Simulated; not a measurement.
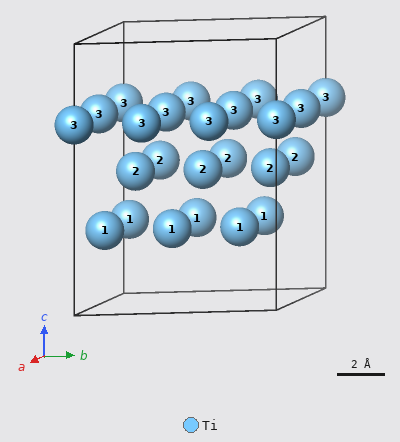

*The input geometry (spheres-only view of the 2 × 3 repeat of the cell, with the vacuum cut short, seen slightly off an axis; atoms are numbered from 1 in the order of the input). An atom can appear more than once, as a periodic image.*

# Run report: Ti, geometry relaxation (part 1 of 2)

System: Ti (slab, 3 atoms in the cell).
Method: DFT PBE, scalar-relativistic, plane waves, PAW, no spin polarisation.

The structure derives from an entry of the Crystallography Open Database. The input holds or restrains some coordinates. Forces given for the steps count only the free coordinates. Figures and captions count atoms from 1; the log counts them from 0 in places.

What the program printed
```
Engine: dft, aarch64-unknown-linux-gnu
Pseudopotentials: kind: paw
Pseudopotential: Ti, paw, valence charge 12, recommended cutoff 420 eV (normal), Ti.paw
Functional definition: PBE
  parameter kappa = 0.804
  parameter beta = 0.06672455060314922
  exchange = pbe_x(kappa = kappa, mu = beta*pi^2/3)
  correlation = pbe_c(beta = beta)
Crystal: 3 atoms, lattice volume = 137.269 Å³
Basis set: ecut = 420 eV, 2667 PW (Γ), exchange–correlation on 40×40×256 points (8 copies of the dense FFT grid, shifted against one another)
Bands: 22, of which v1, the nominal top of the filled ones, is band 18 counted from 1 (17 counted from 0)
Symmetry: 6 space group operations
k-points: 19 of 144 (time reversal used)
Non-local potential: Ti, projectors of the file, l = 0: 3, l = 1: 2, l = 2: 3, l = 3: 1
PAW form: soft (Blöchl's): semilocal exchange-correlation on the pseudo side does not see the compensation charge
PAW one-centre angular grid: Ti, 590 points (default); XC on 64 Gauss nodes
Initial density: superposition of atomic densities (neutral atoms: chi_scale 0, normalization atom), corrected by the library's trained network
Initial wavefunctions: pseudopotential atomic-orbital guess
Functional: x = pbe(κ = 0.804, μ = 0.2195149727645171), c = pbe(β = 0.06672455060314922)
SCF iter   1: F=—  HF=-7497.071753 eV  |F-HF|=—  |Δ(HF+E_count)|=         —  Δρ=5.79e-3  dr2=5.93e-2  ethr=1.77e-3  p=-0.000 e·Å  D=-1.69e-14 V/Å  ΔV_dip=0.00 eV  dr2_dipole=5.36e-6  V_vac-E_F(+/−)=4.16/4.16 eV  ⟨swp⟩=6.6  Hψ=2001  notcnv=0
efield: sawtooth ramp at fractional position 0.9800 (placed from the atoms, in the widest stretch of the axis that holds none; the zero of the levels goes with the place), width 0.0400; the density the first Hamiltonian is built on has a dipole p = -0.000 e·Å; the dipole correction subtracts the counter field D = -1.69e-14 V/Å, which shifts the + side's vacuum level by +0.00 eV against the − side's; the planar-averaged density in the ramp window peaks in size at 1.5e-4 e/Å³
preconditioner: auto → LDOS  [metal: Δε(μ)=0.031 eV  Ē_g=2.031 eV  σ=0.100 eV  W_gap=0.17  n_scr=12 (ndim 8)  ℏωp=11.0 eV  f_vac=0.522  D(μ)=5.77/eV (n_scr^D=58)  β→1.0]
SCF iter   2: F=—  HF=-7497.066771 eV  |F-HF|=—  |Δ(HF+E_count)|=   4.98e-3  Δρ=4.15e-3  dr2=1.81e-2  ethr=1.65e-4  p=-0.000 e·Å  D=-5.63e-5 V/Å  ΔV_dip=0.00 eV  dr2_dipole=1.02e-5  V_vac-E_F(+/−)=4.50/4.49 eV  ⟨swp⟩=2.9  Hψ=1006  notcnv=0
SCF iter   3: F=—  HF=-7497.063801 eV  |F-HF|=—  |Δ(HF+E_count)|=   2.97e-3  Δρ=7.59e-4  dr2=2.05e-3  ethr=5.03e-5  p=-0.000 e·Å  D=-1.57e-5 V/Å  ΔV_dip=0.00 eV  dr2_dipole=2.04e-7  V_vac-E_F(+/−)=4.47/4.47 eV  ⟨swp⟩=2.4  Hψ=755  notcnv=0
SCF iter   4: F=—  HF=-7497.063807 eV  |F-HF|=—  |Δ(HF+E_count)|=   6.09e-6  Δρ=4.15e-4  dr2=5.36e-4  ethr=5.69e-6  p=-0.000 e·Å  D=-1.42e-5 V/Å  ΔV_dip=0.00 eV  dr2_dipole=4.76e-8  V_vac-E_F(+/−)=4.54/4.54 eV  ⟨swp⟩=2.1  Hψ=518  notcnv=0
SCF iter   5: F=—  HF=-7497.063783 eV  |F-HF|=—  |Δ(HF+E_count)|=   2.38e-5  Δρ=1.24e-4  dr2=4.26e-5  ethr=1.49e-6  p=-0.000 e·Å  D=-2.01e-5 V/Å  ΔV_dip=0.00 eV  dr2_dipole=1.28e-8  V_vac-E_F(+/−)=4.57/4.57 eV  ⟨swp⟩=2.0  Hψ=524  notcnv=0
SCF iter   6: F=-7497.063789 eV  HF=-7497.063791 eV  |F-HF|=1.34e-6  |Δ(HF+E_count)|=   7.87e-6  Δρ=4.43e-5  dr2=7.07e-6  ethr=6.25e-8  p=-0.000 e·Å  D=-1.33e-5 V/Å  ΔV_dip=0.00 eV  dr2_dipole=1.36e-9  V_vac-E_F(+/−)=4.58/4.58 eV  ⟨swp⟩=16.1  Hψ=4211  notcnv=0
SCF 1 converged in 6 iterations: F = -7497.063789 eV  dr2 = 7.07e-6
  Residual-converged pass: ⟨swp⟩=1.3  Hψ=504  notcnv=0  max |occ|·‖R‖ = 7.0e-9 eV (tolerance 1.0e-8 eV)  dr2=7.07e-6  dr2_onsite=2.05e-7  max |Δocc| = 9.4e-11
  greatest PAW one-centre occupation: 0.999 electrons in one spin orbital (limit 2), on the Ti atom at site 1 (counted from 0), in its partial waves of l = 0
relax step   1: F+E_penalty+E_count = -7497.06378941 eV  Δ(F+E_penalty+E_count) = +0.000e0 eV  max|allowed force component| = 4.507e-1 eV/Å  Δτ_max = 0.0000 Å  (6 SCF iters, dr2 threshold 2.25e-5 eV, accepted)
Initial density: handed on by an earlier stage of this run
Initial wavefunctions: those handed on with the density
SCF iter   1: F=—  HF=-7497.253796 eV  |F-HF|=—  |Δ(HF+E_count)|=         —  Δρ=2.01e-2  dr2=5.86e0  ethr=3.10e-3  p=-0.000 e·Å  D=-1.31e-5 V/Å  ΔV_dip=0.00 eV  dr2_dipole=1.77e0  V_vac-E_F(+/−)=4.62/4.62 eV  ⟨swp⟩=5.0  Hψ=1467  notcnv=0
efield: sawtooth ramp at fractional position 0.9800 (handed on by an earlier solve), width 0.0400; the density the first Hamiltonian is built on has a dipole p = -0.000 e·Å; the dipole correction subtracts the counter field D = -1.31e-5 V/Å, which shifts the + side's vacuum level by +0.00 eV against the − side's; the planar-averaged density in the ramp window peaks in size at 6.8e-6 e/Å³
preconditioner: auto → LDOS  [metal: Δε(μ)=0.008 eV  Ē_g=2.149 eV  σ=0.100 eV  W_gap=0.04  n_scr=12 (ndim 8)  ℏωp=11.0 eV  f_vac=0.534  D(μ)=6.23/eV (n_scr^D=70)  β→1.0]
SCF iter   2: F=—  HF=-7497.122888 eV  |F-HF|=—  |Δ(HF+E_count)|=   1.31e-1  Δρ=5.79e-3  dr2=2.05e-1  ethr=3.10e-3  p=0.009 e·Å  D=1.18e-2 V/Å  ΔV_dip=-0.22 eV  dr2_dipole=2.97e-3  V_vac-E_F(+/−)=4.36/4.58 eV  ⟨swp⟩=2.0  Hψ=628  notcnv=0
SCF iter   3: F=—  HF=-7497.121307 eV  |F-HF|=—  |Δ(HF+E_count)|=   1.58e-3  Δρ=2.04e-3  dr2=3.57e-2  ethr=5.69e-4  p=0.004 e·Å  D=4.89e-3 V/Å  ΔV_dip=-0.09 eV  dr2_dipole=2.89e-3  V_vac-E_F(+/−)=4.53/4.62 eV  ⟨swp⟩=2.3  Hψ=594  notcnv=0
SCF iter   4: F=—  HF=-7497.119700 eV  |F-HF|=—  |Δ(HF+E_count)|=   1.61e-3  Δρ=6.64e-4  dr2=2.40e-3  ethr=9.91e-5  p=0.003 e·Å  D=4.13e-3 V/Å  ΔV_dip=-0.08 eV  dr2_dipole=2.05e-4  V_vac-E_F(+/−)=4.53/4.61 eV  ⟨swp⟩=1.9  Hψ=466  notcnv=0
SCF iter   5: F=—  HF=-7497.119623 eV  |F-HF|=—  |Δ(HF+E_count)|=   7.73e-5  Δρ=2.63e-4  dr2=4.06e-4  ethr=6.67e-6  p=0.002 e·Å  D=2.80e-3 V/Å  ΔV_dip=-0.05 eV  dr2_dipole=6.36e-5  V_vac-E_F(+/−)=4.56/4.61 eV  ⟨swp⟩=2.1  Hψ=530  notcnv=0
SCF iter   6: F=—  HF=-7497.119620 eV  |F-HF|=—  |Δ(HF+E_count)|=   2.48e-6  Δρ=9.21e-5  dr2=3.52e-5  ethr=1.13e-6  p=0.001 e·Å  D=1.57e-3 V/Å  ΔV_dip=-0.03 eV  dr2_dipole=7.07e-6  V_vac-E_F(+/−)=4.58/4.61 eV  ⟨swp⟩=2.3  Hψ=533  notcnv=0
SCF iter   7: F=-7497.119621 eV  HF=-7497.119622 eV  |F-HF|=1.28e-6  |Δ(HF+E_count)|=   1.88e-6  Δρ=3.45e-5  dr2=3.74e-6  ethr=3.53e-8  p=0.001 e·Å  D=8.31e-4 V/Å  ΔV_dip=-0.02 eV  dr2_dipole=1.34e-7  V_vac-E_F(+/−)=4.59/4.61 eV  ⟨swp⟩=16.1  Hψ=4283  notcnv=0
SCF 2 converged in 7 iterations: F = -7497.119621 eV  dr2 = 3.74e-6
relax step   2: F+E_penalty+E_count = -7497.11962101 eV  Δ(F+E_penalty+E_count) = -5.583e-2 eV  max|allowed force component| = 1.317e-1 eV/Å  Δτ_max = 0.1975 Å  (7 SCF iters, dr2 threshold 1.27e-5 eV, accepted)
SCF iter   1: F=—  HF=-7497.147927 eV  |F-HF|=—  |Δ(HF+E_count)|=         —  Δρ=9.37e-3  dr2=1.69e0  ethr=3.10e-3  p=0.001 e·Å  D=8.31e-4 V/Å  ΔV_dip=-0.02 eV  dr2_dipole=6.52e-1  V_vac-E_F(+/−)=4.61/4.62 eV  ⟨swp⟩=3.6  Hψ=1114  notcnv=0
efield: sawtooth ramp at fractional position 0.9800 (handed on by an earlier solve), width 0.0400; the density the first Hamiltonian is built on has a dipole p = 0.001 e·Å; the dipole correction subtracts the counter field D = 8.31e-4 V/Å, which shifts the + side's vacuum level by -0.02 eV against the − side's; the planar-averaged density in the ramp window peaks in size at 5.6e-6 e/Å³
preconditioner: auto → LDOS  [metal: Δε(μ)=0.006 eV  Ē_g=2.126 eV  σ=0.100 eV  W_gap=0.04  n_scr=12 (ndim 8)  ℏωp=11.0 eV  f_vac=0.534  D(μ)=6.96/eV (n_scr^D=84)  β→1.0]
SCF iter   2: F=—  HF=-7497.124688 eV  |F-HF|=—  |Δ(HF+E_count)|=   2.32e-2  Δρ=2.33e-3  dr2=1.93e-2  ethr=3.10e-3  p=0.004 e·Å  D=5.19e-3 V/Å  ΔV_dip=-0.10 eV  dr2_dipole=1.12e-3  V_vac-E_F(+/−)=4.52/4.62 eV  ⟨swp⟩=1.1  Hψ=573  notcnv=0
SCF iter   3: F=—  HF=-7497.124933 eV  |F-HF|=—  |Δ(HF+E_count)|=   2.44e-4  Δρ=1.05e-3  dr2=8.42e-3  ethr=5.36e-5  p=0.001 e·Å  D=1.92e-3 V/Å  ΔV_dip=-0.04 eV  dr2_dipole=7.10e-4  V_vac-E_F(+/−)=4.59/4.63 eV  ⟨swp⟩=2.5  Hψ=681  notcnv=0
SCF iter   4: F=—  HF=-7497.124548 eV  |F-HF|=—  |Δ(HF+E_count)|=   3.84e-4  Δρ=2.52e-4  dr2=4.77e-4  ethr=2.34e-5  p=0.001 e·Å  D=1.75e-3 V/Å  ΔV_dip=-0.03 eV  dr2_dipole=9.38e-5  V_vac-E_F(+/−)=4.58/4.62 eV  ⟨swp⟩=1.6  Hψ=440  notcnv=0
SCF iter   5: F=—  HF=-7497.124563 eV  |F-HF|=—  |Δ(HF+E_count)|=   1.50e-5  Δρ=6.56e-5  dr2=1.42e-5  ethr=1.33e-6  p=0.001 e·Å  D=9.89e-4 V/Å  ΔV_dip=-0.02 eV  dr2_dipole=4.17e-6  V_vac-E_F(+/−)=4.60/4.61 eV  ⟨swp⟩=1.9  Hψ=471  notcnv=0
SCF iter   6: F=—  HF=-7497.124563 eV  |F-HF|=—  |Δ(HF+E_count)|=   3.06e-7  Δρ=3.75e-5  dr2=3.58e-6  ethr=3.01e-9  p=0.000 e·Å  D=5.14e-4 V/Å  ΔV_dip=-0.01 eV  dr2_dipole=7.29e-7  V_vac-E_F(+/−)=4.60/4.61 eV  ⟨swp⟩=16.4  Hψ=4351  notcnv=0
SCF iter   7: F=-7497.124563 eV  HF=-7497.124563 eV  |F-HF|=4.37e-7  |Δ(HF+E_count)|=   3.28e-7  Δρ=1.02e-5  dr2=6.32e-7  ethr=3.01e-9  p=0.000 e·Å  D=2.91e-4 V/Å  ΔV_dip=-0.01 eV  dr2_dipole=1.10e-7  V_vac-E_F(+/−)=4.61/4.61 eV  ⟨swp⟩=12.6  Hψ=3800  notcnv=0
SCF 3 converged in 7 iterations: F = -7497.124563 eV  dr2 = 6.32e-7
  Residual-converged pass: ⟨swp⟩=1.1  Hψ=496  notcnv=0  max |occ|·‖R‖ = 7.0e-9 eV (tolerance 1.0e-8 eV)  dr2=6.32e-7  dr2_onsite=1.05e-8  max |Δocc| = 4.6e-11
relax step   3: F+E_penalty+E_count = -7497.12456304 eV  Δ(F+E_penalty+E_count) = -4.942e-3 eV  max|allowed force component| = 3.433e-2 eV/Å  Δτ_max = 0.0600 Å  (7 SCF iters, dr2 threshold 1.08e-6 eV, accepted)
SCF iter   1: F=—  HF=-7497.124810 eV  |F-HF|=—  |Δ(HF+E_count)|=         —  Δρ=6.13e-4  dr2=5.19e-3  ethr=2.11e-4  p=0.000 e·Å  D=2.91e-4 V/Å  ΔV_dip=-0.01 eV  dr2_dipole=1.40e-3  V_vac-E_F(+/−)=4.61/4.61 eV  ⟨swp⟩=1.4  Hψ=738  notcnv=0
efield: sawtooth ramp at fractional position 0.9800 (handed on by an earlier solve), width 0.0400; the density the first Hamiltonian is built on has a dipole p = 0.000 e·Å; the dipole correction subtracts the counter field D = 2.91e-4 V/Å, which shifts the + side's vacuum level by -0.01 eV against the − side's; the planar-averaged density in the ramp window peaks in size at 5.4e-6 e/Å³
preconditioner: auto → LDOS  [metal: Δε(μ)=0.033 eV  Ē_g=2.114 eV  σ=0.100 eV  W_gap=0.18  n_scr=12 (ndim 8)  ℏωp=11.0 eV  f_vac=0.532  D(μ)=6.68/eV (n_scr^D=70)  β→1.0]
SCF iter   2: F=—  HF=-7497.124672 eV  |F-HF|=—  |Δ(HF+E_count)|=   1.38e-4  Δρ=2.29e-4  dr2=4.44e-4  ethr=1.44e-5  p=0.000 e·Å  D=1.09e-4 V/Å  ΔV_dip=-0.00 eV  dr2_dipole=1.85e-4  V_vac-E_F(+/−)=4.61/4.61 eV  ⟨swp⟩=1.0  Hψ=570  notcnv=0
SCF iter   3: F=—  HF=-7497.124688 eV  |F-HF|=—  |Δ(HF+E_count)|=   1.59e-5  Δρ=1.34e-4  dr2=1.03e-4  ethr=1.23e-6  p=0.000 e·Å  D=2.53e-4 V/Å  ΔV_dip=-0.00 eV  dr2_dipole=2.35e-5  V_vac-E_F(+/−)=4.61/4.61 eV  ⟨swp⟩=2.9  Hψ=771  notcnv=0
SCF iter   4: F=—  HF=-7497.124675 eV  |F-HF|=—  |Δ(HF+E_count)|=   1.29e-5  Δρ=2.98e-5  dr2=4.45e-6  ethr=2.85e-7  p=0.000 e·Å  D=1.04e-4 V/Å  ΔV_dip=-0.00 eV  dr2_dipole=1.18e-6  V_vac-E_F(+/−)=4.61/4.61 eV  ⟨swp⟩=2.1  Hψ=580  notcnv=0
SCF iter   5: F=—  HF=-7497.124675 eV  |F-HF|=—  |Δ(HF+E_count)|=   3.98e-7  Δρ=7.40e-6  dr2=1.13e-7  ethr=1.24e-8  p=0.000 e·Å  D=5.85e-5 V/Å  ΔV_dip=-0.00 eV  dr2_dipole=2.32e-9  V_vac-E_F(+/−)=4.61/4.61 eV  ⟨swp⟩=1.9  Hψ=497  notcnv=0
SCF iter   6: F=-7497.124675 eV  HF=-7497.124675 eV  |F-HF|=5.20e-9  |Δ(HF+E_count)|=   1.07e-7  Δρ=2.76e-6  dr2=2.04e-8  ethr=2.78e-10  p=0.000 e·Å  D=2.79e-5 V/Å  ΔV_dip=-0.00 eV  dr2_dipole=4.42e-10  V_vac-E_F(+/−)=4.61/4.61 eV  ⟨swp⟩=11.4  Hψ=3172  notcnv=0
SCF 4 converged in 6 iterations: F = -7497.124675 eV  dr2 = 2.04e-8
relax step   4: F+E_penalty+E_count = -7497.12467507 eV  Δ(F+E_penalty+E_count) = -1.120e-4 eV  max|allowed force component| = 5.913e-4 eV/Å  Δτ_max = 0.0041 Å  (6 SCF iters, accepted)
```

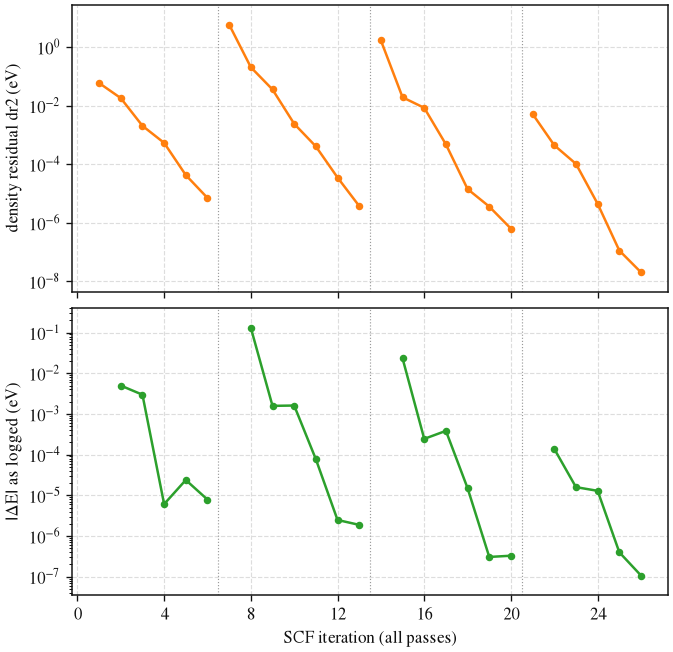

*Convergence of the self-consistent field: density residual dr2 and size of the energy change against the SCF iteration. The dotted lines part the SCF passes of the relaxation: geometry steps, rejected trials and re-solves on a re-selected basis.*

The passes take 6, 7, 7 and 6 iterations.

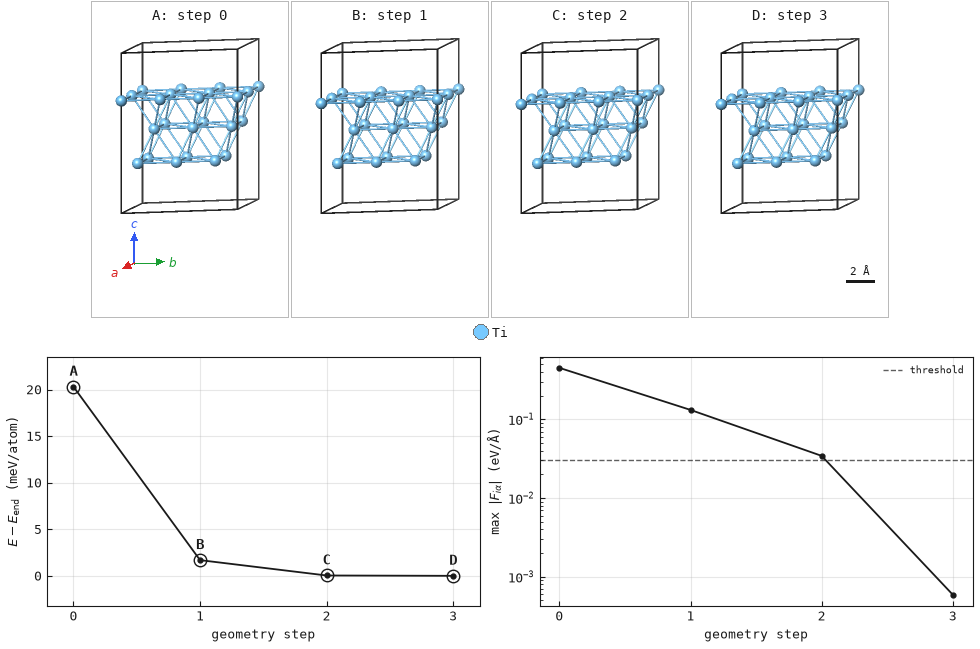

*Frames of the restrained relaxation (ball-and-stick view of the 2 × 3 repeat of the cell, with the vacuum cut short, seen slightly off an axis) above the curves, on which the letters mark them (the first geometry is step 0 here and step 1 in the log).*

The PBE relaxation behind this (3 atoms in its input) needed 23 s of wall time on one thread of Arm Neoverse V2, with a peak memory of 0.35 GiB. Launch command: `dft run input.yaml --threads 1 --pin off --max-ram 3072MiB --backend cpu --events-out ev --progress --plain --runs-dir out`. The host was shared with other jobs. The program was a development build.
